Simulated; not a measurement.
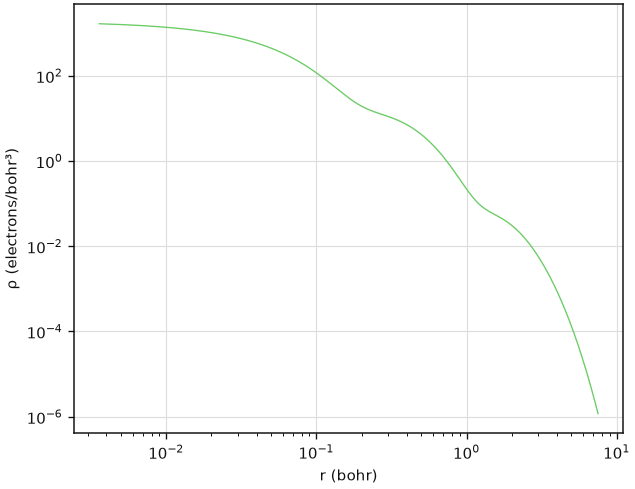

Si⁺ (Z = 14, 13 electrons); electrons: [Ne] 3s2 3p1. Level of theory: scalar-relativistic Kohn-Sham, BLYP, spin-unpolarised, spherical densities, finite nucleus. Computed with the in-house radial solver.

The plot shows the electron density ρ(r) on a logarithmic scale.

Q: What does the plot show?

Answer: The density falls from 1700 electrons/bohr³ at the inner end (r = 0.0036 bohr) to 0.001 at r = 3.94 bohr, a common measure of the size of an atom or ion. The steps in the slope mark the shells; the radial density has its minima at 0.19 and 1.4 bohr.

Cost: the run behind this took 0.08 s of wall time on one thread (processor not recorded).
